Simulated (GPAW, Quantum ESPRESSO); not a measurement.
# Core-hole calculation of the C K edge in TaC (Fm-3m), part 2 of 4

Aim: the C K edge of TaC (Fm-3m) by two routes, a Lanczos recursion (XSpectra) and a sum over empty bands (GPAW), to see which features are robust.

Quantum ESPRESSO 7.5 and GPAW 26.7.0; core-hole supercells, plane-wave PAW LDA.

So far. Step 2 (The field without a hole (Quantum ESPRESSO)): The mesh shows no gap, so the system is treated as a metal and the core electron is put at the Fermi level (neutral cell). Step 3 (Spectrum without a core hole, C atom 2 (Quantum …): Main maxima below 24 eV (height): 3.6 eV (1.34), 6.4 eV (0.86), 8.4 eV (1.19), 10.0 eV (1.94), 12.7 eV (2.11) and 16.7 eV (0.86).

The database entry behind the starting cell differs from later determinations by our own check (0.1 to 0.3 % short, probably kX units), so it need not match the best structure at ambient conditions.

### Step 6. The atom with a core hole (Quantum ESPRESSO)

Level of this step: all-electron atom with a core hole and its PAW potential, LDA, scalar-relativistic (Quantum ESPRESSO).

The frozen core must hold the hole, so the absorber gets a data set of its own.

File C.lda-n-kjpaw-1sch.ld1.in:

```
&input
   title='C', zed=6., rel=1, iswitch=3, dft='PZ',
   config='1s1 2s2 2p3'
/
&inputp
   file_pseudopw='C.lda-n-kjpaw-1sch.UPF', author='',
   lpaw=.true.,
   pseudotype=3,
   lloc=-1,
   rcloc=0.9,
   which_augfun='PSQ',
   rmatch_augfun_nc=.true.,
   nlcc=.true.,
   new_core_ps=.true.,
   rcore=0.7,
   tm=.true.,
   zval=5,
   lgipaw_reconstruction=.true., use_paw_as_gipaw=.true.
/
4
2S  1  0  2.00  0.00  1.00  1.20  0.0
2S  1  0  0.00  3.00  1.00  1.20  0.0
2P  2  1  3.00  0.00  0.90  1.40  0.0
2P  2  1  0.00  0.05  0.90  1.40  0.0
```

Launch:

```bash
> ld1.x < C.lda-n-kjpaw-1sch.ld1.in > C.lda-n-kjpaw-1sch.ld1.out
```

Output:

```text
     [... banner and references ...]
PAW data will be used for GIPAW calculation
     --------------------------- All-electron run ----------------------------

     C
     scalar relativistic calculation

     atomic number is  6.00
     dft =PZ   lsd =0 sic =0 latt =0  beta=0.20 tr2=1.0E-14
     Exchange-correlation= PZ
                           (   1   1   0   0   0   0   0)
     mesh =1073 r(mesh) = 100.30751 a.u. xmin = -7.00 dx = 0.01250
     1 Ry =  13.60569312 eV, c = 137.03599908

     n l     nl                  e(Ry)          e(Ha)          e(eV)
     1 0     1S 1( 1.00)       -23.2328       -11.6164      -316.0979
     2 0     2S 1( 2.00)        -1.1818        -0.5909       -16.0797
     2 1     2P 1( 3.00)        -0.5717        -0.2859        -7.7784

     final scf error:  6.3E-15 reached in  32 iterations

     Etot =     -53.774043 Ry,     -26.887022 Ha,    -731.633133 eV

     Ekin =      53.372641 Ry,      26.686321 Ha,     726.171780 eV
     Encl =    -128.611913 Ry,     -64.305957 Ha,   -1749.854222 eV
     Eh   =      28.740609 Ry,      14.370304 Ha,     391.035902 eV
     Exc  =      -7.275380 Ry,      -3.637690 Ha,     -98.986593 eV

     normalization and overlap integrals

     s(1S/1S) =  1.000000  <r> =   0.2594  <r2> =    0.0906  r(max) =   0.1688
     s(1S/2S) = -0.000134
     s(2S/2S) =  1.000000  <r> =   1.4319  <r2> =    2.4901  r(max) =   1.1005
     s(2P/2P) =  1.000000  <r> =   1.4619  <r2> =    2.8072  r(max) =   0.9712

     ------------------------ End of All-electron run ------------------------

     --------------------- Generating PAW atomic setup --------------------

      Generating local potential from pseudized AE potential:
      Matching radius rcloc =   0.9000

[...]
(   1   1   0   0   0   0   0)
     mesh =1073 r(mesh) = 100.30751 a.u. xmin = -7.00 dx = 0.01250
     1 Ry =  13.60569312 eV, c = 137.03599908

     n l     nl                  e(Ry)          e(Ha)          e(eV)
[...]
final scf error:  6.3E-15 reached in  32 iterations

     Etot =     -53.774043 Ry,     -26.887022 Ha,    -731.633133 eV

     Ekin =      53.372641 Ry,      26.686321 Ha,     726.171780 eV
     Encl =    -128.611913 Ry,     -64.305957 Ha,   -1749.854222 eV
     Eh   =      28.740609 Ry,      14.370304 Ha,     391.035902 eV
     Exc  =      -7.275380 Ry,      -3.637690 Ha,     -98.986593 eV

     normalization and overlap integrals

     s(1S/1S) =  1.000000  <r> =   0.2594  <r2> =    0.0906  r(max) =   0.1688
     s(1S/2S) = -0.000134
     s(2S/2S) =  1.000000  <r> =   1.4319  <r2> =    2.4901  r(max) =   1.1005
     s(2P/2P) =  1.000000  <r> =   1.4619  <r2> =    2.8072  r(max) =   0.9712

     ------------------------ End of All-electron run ------------------------

     ---------------------- Testing the pseudopotential ----------------------

     C
     scalar relativistic calculation

     atomic number is  6.00   valence charge is  5.00
     dft = SLA  PZ   NOGX NOGC   lsd =0 sic =0 latt =0  beta=0.20 tr2=1.0E-14
     mesh =1073 r(mesh) = 100.30751 xmin = -7.00 dx = 0.01250

     n l     nl             e AE (Ry)        e PS (Ry)    De AE-PS (Ry)
     1 0     2S   1( 2.00)       -1.18184       -1.18185        0.00001
     2 1     2P   1( 3.00)       -0.57170       -0.57171        0.00000

     eps = 2.8E-17  iter =  4

     Etot =     -53.774043 Ry,     -26.887022 Ha,    -731.633133 eV
     Etotps =   -21.421566 Ry,     -10.710783 Ha,    -291.455247 eV

     Ekin =      19.252164 Ry,       9.626082 Ha,     261.939038 eV
     Encl =     -49.305716 Ry,     -24.652858 Ha,    -670.838446 eV
     Ehrt =      15.907365 Ry,       7.953682 Ha,     216.430725 eV
     Ecxc =      -7.275378 Ry,      -3.637689 Ha,     -98.986565 eV
     (Ecc =      -0.299787 Ry,      -0.149894 Ha,      -4.078811 eV)

     ---------------------- End of pseudopotential test ----------------------
```

Run time: 0.67 s. Hardware: 1 MPI rank of Arm Neoverse V1, shared host; peak memory 0.12 GiB.

Removing the core electron and adding it to the valence shell costs the free atom 287.2 eV.

### Step 7. Supercell with XCH, C atom 2 (Quantum ESPRESSO)

The holes are 7.0 Å apart. The excited electron is kept in the cell, where it fills the lowest empty states and screens the hole.

File scf.in:

```
&control
   calculation='scf', prefix='x', pseudo_dir='../pp', outdir='tmp', tprnfor=.true.
/
&system
   ibrav=0, nat=26, ntyp=3, nbnd=137
   ecutwfc=43, ecutrho=400
   occupations='smearing', smearing='mv', degauss=0.015
/
&electrons
   conv_thr=2.6e-07, electron_maxstep=120
   mixing_beta=0.5
/
ATOMIC_SPECIES
Ta 1.0 Ta.lda-spn-kjpaw.UPF
C0 1.0 C.lda-n-kjpaw-1sch.UPF
C 1.0 C.lda-n-kjpaw.UPF
CELL_PARAMETERS angstrom
  -2.22300000 6.66900000 0.00000000
  6.66900000 0.00000000 2.22300000
  0.00000000 -2.22300000 -6.66900000
ATOMIC_POSITIONS crystal
Ta   0.00000000 0.00000000 0.00000000
Ta   0.38461538 0.46153846 0.15384615
Ta   0.15384615 0.38461538 0.46153846
Ta   0.46153846 0.15384615 0.38461538
Ta   0.76923077 0.92307692 0.30769231
Ta   0.23076923 0.07692308 0.69230769
Ta   0.53846154 0.84615385 0.61538462
Ta   0.07692308 0.69230769 0.23076923
Ta   0.84615385 0.61538462 0.53846154
Ta   0.69230769 0.23076923 0.07692308
Ta   0.30769231 0.76923077 0.92307692
Ta   0.61538462 0.53846154 0.84615385
Ta   0.92307692 0.30769231 0.76923077
C0   0.26923077 0.42307692 0.80769231
C    0.65384615 0.88461538 0.96153846
C    0.42307692 0.80769231 0.26923077
C    0.73076923 0.57692308 0.19230769
C    0.03846154 0.34615385 0.11538462
C    0.50000000 0.50000000 0.50000000
C    0.80769231 0.26923077 0.42307692
C    0.34615385 0.11538462 0.03846154
C    0.11538462 0.03846154 0.34615385
C    0.96153846 0.65384615 0.88461538
C    0.57692308 0.19230769 0.73076923
C    0.88461538 0.96153846 0.65384615
C    0.19230769 0.73076923 0.57692308
K_POINTS automatic
4 4 4 0 0 0
```

Launch:

```bash
> OMP_NUM_THREADS=1 mpirun --oversubscribe --bind-to none -np 4 pw.x -nk 4 -in scf.in > scf.out
```

Output:

```text
     [... banner and references ...]
[banner, memory and clock lines left out]
NOTICE: Bravais lattice has wrong number ( 3) of symmetries - symmetries are disabled

     G-vector sticks info

     bravais-lattice index     =            0
     lattice parameter (alat)  =      13.2843  a.u.
     unit-cell volume          =    1927.4732 (a.u.)^3
     number of atoms/cell      =           26
     number of atomic types    =            3
     number of electrons       =       222.00
     number of Kohn-Sham states=          137
     kinetic-energy cutoff     =      43.0000  Ry
     charge density cutoff     =     400.0000  Ry
     scf convergence threshold =      2.6E-07
     mixing beta               =       0.5000
     number of iterations used =            8  plain     mixing
     Exchange-correlation= SLA  PZ   NOGX NOGC
                           (   1   1   0   0   0   0   0)

     celldm(1)=  13.284289  celldm(2)=   0.000000  celldm(3)=   0.000000
     celldm(4)=   0.000000  celldm(5)=   0.000000  celldm(6)=   0.000000

     crystal axes: (cart. coord. in units of alat)
               a(1) = (  -0.316228   0.948683   0.000000 )
               a(2) = (   0.948683   0.000000   0.316228 )
               a(3) = (   0.000000  -0.316228  -0.948683 )

     reciprocal axes: (cart. coord. in units 2 pi/alat)
               b(1) = (  0.121626  1.094635 -0.364878 )
               b(2) = (  1.094635  0.364878 -0.121626 )
               b(3) = (  0.364878  0.121626 -1.094635 )

     PseudoPot. #1 for Ta:     Pseudo is Projector augmented-wave + core cor, Zval = 13.0

     ../pp/C.lda-n-kjpaw-1sch.UPF
[...]
iteration # 15     ecut=    43.00 Ry     beta= 0.50
     Davidson diagonalization with overlap
     ethr =  2.49E-10,  avg # of iterations =  2.6

     End of self-consistent calculation

          k = 0.0000 0.0000-0.0000 (  9197 PWs)   bands (ev):

   -49.0752 -49.0463 -49.0463 -49.0463 -49.0461 -49.0461 -48.9336 -48.9143
   -48.9094 -48.9094 -48.9094 -48.9094 -48.9093 -15.9425 -15.8585 -15.8585
   -15.8492 -15.8430 -15.8429 -15.8227 -15.8053 -15.8053 -15.7916 -15.7682
[...]
20.9266  22.1830  22.1830  22.2625  22.2945  22.3559  22.3559  22.7670
    22.7671  22.8634  22.8973  22.9427  22.9434  22.9518  22.9600  22.9608
    22.9836

     [... bands of 35 further k-points ...]

     the Fermi energy is    19.7591 ev

!    total energy              =   -9451.60269978 Ry
     total all-electron energy =   -406452.836365 Ry
     estimated scf accuracy    <       0.00000006 Ry
     smearing contrib. (-TS)   =      -0.00058483 Ry
     internal energy E=F+TS    =   -9451.60211495 Ry

     The total energy is F=E-TS. E is the sum of the following terms:
     one-electron contribution =     -48.76724739 Ry
     hartree contribution      =     182.95212314 Ry
     xc contribution           =    -588.18175620 Ry
     ewald contribution        =   -1495.74945357 Ry
     one-center paw contrib.   =   -7501.85578094 Ry

     convergence has been achieved in  15 iterations

     Forces acting on atoms (cartesian axes, Ry/au):

     atom    1 type  1   force =    -0.00068229   -0.00263864   -0.00261097
     atom    2 type  1   force =    -0.00167824    0.00143791   -0.02764478
     atom    3 type  1   force =     0.00169535   -0.00143528    0.02764005
[...]
atom   25 type  3   force =     0.00208192    0.00284762   -0.00112098
     atom   26 type  3   force =     0.00178312    0.00034476   -0.00351823

     Total force =     0.069831     Total SCF correction =     0.000603

     XML data file, charge density, pseudopotentials, collected wavefunctions
```

Elapsed: 11 min, on 4 MPI ranks; peak memory 0.59 GiB.

Energy with the hole: -5530072.561 eV, cores included.

### Step 8. Spectrum with XCH, C atom 2 (Quantum ESPRESSO)

The Lanczos recursion gives the spectrum without computing empty bands; each polarisation needs a run of its own on the full k mesh. xe0 is set between filled and empty states, and states below it are cut, here at the Fermi level, which holds the excited electron. The file of filecore holds the core orbital, taken from the hole-free data set.

File xspectra.in:

```
&input_xspectra
   calculation='xanes_dipole', edge='K'
   prefix='x', outdir='tmp', xiabs=2, xe0=19.7591
   xonly_plot=.false., x_save_file='xanes.sav'
   xniter=3000, xcheck_conv=20, xerror=0.005
   xcoordcrys=.false., xepsilon(1)=1, xepsilon(2)=0, xepsilon(3)=0
/
&plot
   xnepoint=413, xemin=-10, xemax=45, terminator=.true., cut_occ_states=.true.
   xgamma=0.4
/
&pseudos
   filecore='../C.wfc'
/
&cut_occ
   cut_desmooth=0.1, cut_stepl=0.05, cut_stepu=0.05, cut_ierror=1e-5
/
5 5 5 0 0 0
```

Launch:

```bash
> OMP_NUM_THREADS=1 mpirun --oversubscribe --bind-to none -np 4 xspectra.x -nk 4 -in xspectra.in > xspectra.out
```

Output:

```text
     [... banner and references ...]
Reading input_file

     calculation: xanes_dipole

     xepsilon  [cartesian coordinates]:   1.000000   0.000000   0.000000

     xonly_plot: FALSE
        => complete calculation: Lanczos + spectrum plot

     filecore (core-wavefunction file): ../C.wfc

     main plot parameters:
        cut_occ_states: TRUE
        gamma_mode:  constant
        -> using xgamma [eV]:  0.40
        xemin [eV]: -10.00
        xemax [eV]:  45.00
        xnepoint:  413
        xe0 [eV]:  19.759100 (energy zero read in input file)

     WARNING: variable ef_r is obsolete

                      Reading SCF save directory: x.save

     tmp/x.save/

     Exchange-correlation= PZ
                           (   1   1   0   0   0   0   0)

     G-vector sticks info

                           Getting the Fermi energy

     From SCF save directory:
        ehomo [eV]:   20.1188 (highest occupied level)
        elumo [eV]:   20.1259 (lowest occupied level)
        ef    [eV]:   20.1188

     -> ef (in eV) will be written in x_save_file

                           Energy zero of the spectrum

     -> ef will NOT be used as energy zero of the spectrum
       (because xe0 read in input file)

     G-vector sticks info

     bravais-lattice index     =            0
     lattice parameter (alat)  =      13.2843  a.u.
     unit-cell volume          =    1927.4732 (a.u.)^3
     number of atoms/cell      =           26
     number of atomic types    =            3
     number of electrons       =       222.00
     number of Kohn-Sham states=          137
     kinetic-energy cutoff     =      43.0000  Ry
     charge density cutoff     =     400.0000  Ry
     Exchange-correlation= PZ
                           (   1   1   0   0   0   0   0)

     celldm(1)=  13.284289  celldm(2)=   0.000000  celldm(3)=   0.000000
     celldm(4)=   0.000000  celldm(5)=   0.000000  celldm(6)=   0.000000

     crystal axes: (cart. coord. in units of alat)
               a(1) = (  -0.316228   0.948683   0.000000 )
               a(2) = (   0.948683   0.000000   0.316228 )
               a(3) = (   0.000000  -0.316228  -0.948683 )

     reciprocal axes: (cart. coord. in units 2 pi/alat)
               b(1) = (  0.121626  1.094635 -0.364878 )
               b(2) = (  1.094635  0.364878 -0.121626 )
               b(3) = (  0.364878  0.121626 -1.094635 )

     PseudoPot. #1 for Ta:     Pseudo is Projector augmented-wave + core cor, Zval = 13.0

     ../pp/C.lda-n-kjpaw-1sch.UPF
     Pseudo is Projector augmented-wave + core cor, Zval =  5.0
     Shape of augmentation charge: PSQ
     Using radial grid of 1073 points,  4 beta functions with:
                l(1) =   0
                l(2) =   0
                l(3) =   1
                l(4) =   1
     Q(r) pseudized with 0 coefficients

     ../pp/C.lda-n-kjpaw.UPF
     Pseudo is Projector augmented-wave + core cor, Zval =  4.0
     Shape of augmentation charge: PSQ
     Using radial grid of 1073 points,  4 beta functions with:
                l(1) =   0
                l(2) =   0
                l(3) =   1
                l(4) =   1
     Q(r) pseudized with 0 coefficients

     atomic species   valence    mass     pseudopotential
     Ta               13.00     1.00000     Ta( 1.00)
     C0                5.00     1.00000     C ( 1.00)
     C                 4.00     1.00000     C ( 1.00)

     No symmetry found

   Cartesian axes

     site n.     atom                  positions (alat units)
         1        Ta     tau(   1) = (   0.0000000   0.0000000   0.0000000  )
         2        Ta     tau(   2) = (   0.3162278   0.3162278   0.0000000  )
         3        Ta     tau(   3) = (   0.3162278  -0.0000000  -0.3162278  )
         4        Ta     tau(   4) = (  -0.0000000   0.3162278  -0.3162278  )
         5        Ta     tau(   5) = (   0.6324555   0.6324555  -0.0000000  )
[...]
11        Ta     tau(  11) = (   0.6324555   0.0000000  -0.6324555  )
[...]
26        C      tau(  26) = (   0.6324555  -0.0000000  -0.3162278  )

     number of k points=   125  Marzari-Vanderbilt smearing, width (Ry)=  0.0150

     Number of k-points >= 100: set verbosity='high' to print them.

     Dense  grid:   260365 G-vectors     FFT dimensions: (  90,  90,  90)

     Smooth grid:    73383 G-vectors     FFT dimensions: (  60,  60,  60)

     The potential is recalculated from file :
     tmp/x.save/charge-density

     Starting wfcs are  182 atomic wfcs
     Checking if some PAW data can be deallocated...

               Reading core wavefunction file for the absorbing atom

     ../C.wfc successfully read

                              Attributing the PAW radii
                     for the absorbing atom [units: Bohr radius]

        PAW proj 1: r_paw(l= 0)= 1.80  (1.5*r_cut)
        PAW proj 2: r_paw(l= 0)= 1.80  (1.5*r_cut)
        PAW proj 3: r_paw(l= 1)= 2.10  (1.5*r_cut)
        PAW proj 4: r_paw(l= 1)= 2.10  (1.5*r_cut)

        NB: The calculation will not necessary use all these r_paw values.
            - For a edge in the electric-dipole approximation,
              only the r_paw(l=1) values are used.
            - For a K edge in the electric-quadrupole approximation,
              only the r_paw(l=2) values are used.

            - For a L2 or L3 edge in the electric-quadrupole approximation,

              all projectors (s, p and d) are used.

     init_gipaw_1: projectors nearly linearly dependent:
     ntyp =  1, l/n1/n2 =  1 2 1  0.99580363
     init_gipaw_1: projectors nearly linearly dependent:
     ntyp =  1, l/n1/n2 =  2 2 1  0.99539030
     init_gipaw_1: projectors nearly linearly dependent:
     ntyp =  3, l/n1/n2 =  1 2 1  0.99384611

                          Starting XANES calculation
                     in the electric dipole approximation

     Method of calculation based on the Lanczos recursion algorithm
        - STEP 1: Construction of a kpoint-dependent Lanczos basis,
          in which the Hamiltonian is tridiagonal (each 'iter'
          corresponds to the calculation of one more Lanczos vector)
        - STEP 2: Calculation of the cross-section as a continued fraction
          averaged over the k-points.

     ... Begin STEP 1 ...

        Radial transition matrix element(s) used in the calculation of the
        initial vector of the Lanczos basis (|tilde{phi}_abs> normalized)
        | For PAW proj. (l=1) #1: radial matrix element =   0.223614813
        | For PAW proj. (l=1) #2: radial matrix element =   0.258003909

NB: the    32 k-point are not all listed below because npool=  4
        |-------------------------------------------------------------
        ! k-point #     1:  ( 0.0000,  0.0000, -0.0000),  0.0160,   1
        |-------------------------------------------------------------
 okvan= T
        |   Norm of the initial Lanczos vector: 0.17318172E+00
        |   Estimated error at iter     20:   1.00698521
        |   Estimated error at iter     40:   0.43565782
        |   Estimated error at iter     60:   0.39416283
        |   Estimated error at iter     80:   0.38918118
        |   Estimated error at iter    100:   0.25611457
[...]
!   => CONVERGED at iter    480 with error=  0.00179848
        |-------------------------------------------------------------
        ! k-point #     2:  ( 0.0730,  0.0243, -0.2189),  0.0160,   1
        |-------------------------------------------------------------
 okvan= T
        |   Norm of the initial Lanczos vector: 0.17317037E+00
[...]
!   => CONVERGED at iter    560 with error=  0.00405233
        |-------------------------------------------------------------
     [... 29 further k-points ...]
        ! k-point #    32:  ( 0.3162,  0.3162, -0.3162),  0.0160,   1
        |-------------------------------------------------------------
 okvan= T
        |   Norm of the initial Lanczos vector: 0.17317777E+00
[...]
|   Estimated error at iter    460:   0.00532691
        |   Estimated error at iter    480:   0.00774174
        |   Estimated error at iter    500:   0.00606802
        !   => CONVERGED at iter    520 with error=  0.00316439

     Results of STEP 1 successfully written in x_save_file
     x_save_file name:
     ->  xanes.sav
     x_save_file version:  2

     ... End STEP 1 ...

     ... Begin STEP 2 ...

     The spectrum is calculated using the following parameters:
        xe0 [eV]:   19.7591
        the occupied states are elimintate from the spectrum
        xemin [eV]: -10.00
        xemax [eV]:  45.00
        xnepoint:  413
        constant broadening parameter [eV]:    0.400
        Core level energy [eV]:  -284.2
         (from electron binding energy of neutral atoms in X-ray data booklet)

     Cross-section successfully written in xanes.dat

     ... End STEP 2 ...

                                END JOB XSpectra
```

It took 6.3 min on 4 MPI ranks; peak memory 0.3 GiB.

The C K spectrum, C atom 2, excited-electron core hole (neutral cell) (energy from the energy zero of the input (xe0, at the border of filled and empty states); intensity scaled to a mean of 1 over the first 20 eV; the points at xe0, where the cut of filled states can leave a spike, are interpolated):

```
E (eV)  intensity
  -2.0       0.07
  -0.5       0.23
   1.0       1.08
   2.5       1.51
   4.0       1.06
   5.5       0.88
   7.0       1.39
   8.5       1.75
  10.0       1.57
  11.5       1.75
  13.0       0.88
  14.5       0.47
  16.0       0.52
  17.5       0.32
  19.0       0.17
  20.5       0.43
  22.0       0.27
  23.5       0.31
  25.0       0.75
  26.5       0.55
  28.0       1.17
  29.5       1.41
  31.0       0.67
```

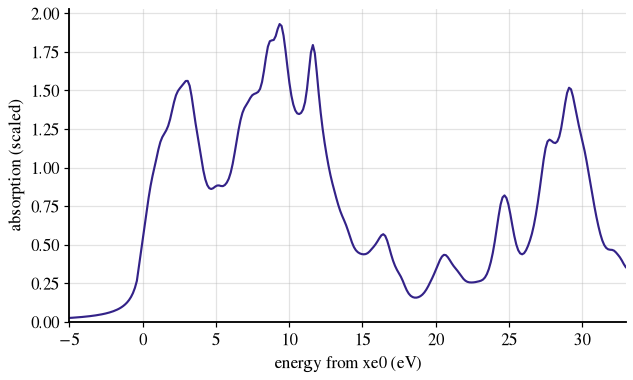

The C K edge, C atom 2, excited-electron core hole (neutral cell): main maxima at 3.1, 9.4 and 11.6 eV.

Main maxima below 24 eV (height): 3.1 eV (1.56), 9.4 eV (1.93), 11.6 eV (1.79), 16.4 eV (0.57) and 20.6 eV (0.43). 

The total-energy difference is 286.15 eV. One term is added: -6.67 eV, since the hole is spin-paired here and a spin-polarised one costs that much less in the free atom (computed apart). The photon energy is then 279.48 eV. The functional leaves an error in such absolute values: in the free atom LDA prices this hole 2.9 eV below PBE (computed apart), and PBE is itself good to a few eV.

[end of part 2 of 4]

[Banner, clock and machine lines of the logs are left out without a mark of their own.]

[Logs are printed without paths, hosts, clocks, repeated set-up lines and the standing remarks that a program may print on its own settings, such as how far it seeks lower states.]

[Hosts, paths, dates, database ids (printed as entryN), source tags and the programs' standing remarks are cut or masked in the printed files.]

[Lists of maxima count a maximum above −3 eV only where it reaches 4 % of the highest in the window and stands out from its surroundings by 2 % of it (1.5 % where it reaches 55 %); shoulders and weaker maxima are passed over, and of the rest the first, up to two pre-edge ones and the few strongest are named.]
